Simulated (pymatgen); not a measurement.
# Mo₅Si₃: X-ray powder diffraction

Mo₅Si₃, tetragonal, space group I4/mcm (No. 140); a = 9.620 Å and c = 4.900 Å. The X-ray powder pattern was calculated from the crystal structure from 10° to 70° for Cu Kα radiation (1.5418 Å) (kinematic theory, neutral, spherical atoms, B factors of 0.7 to 1.0 Å²). Lines under 1 % of the strongest are left out.

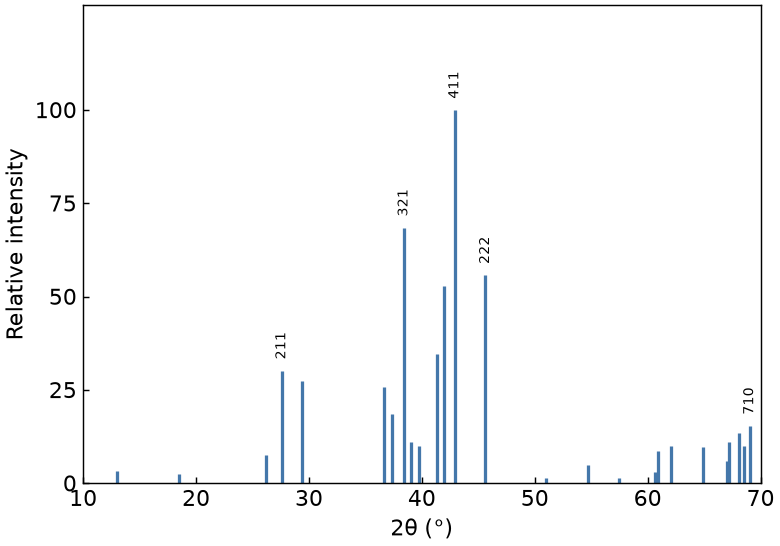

The strongest line is (411) at 2θ = 42.93°, which by Bragg's law belongs to a spacing of 2.107 Å. The next strongest, (321) at 38.42°, reaches 68 % of it. Beyond 46° no line exceeds 16 %; atomic scattering factors for X-rays fall with angle. Towards low angles the pattern ends with (110) at 13.02°, from planes 6.802 Å apart.

The run (pymatgen, X-ray powder pattern, Si3Mo5) took 2.8 s on 1 thread of AMD EPYC 7R43 (Zen 3), shared host.
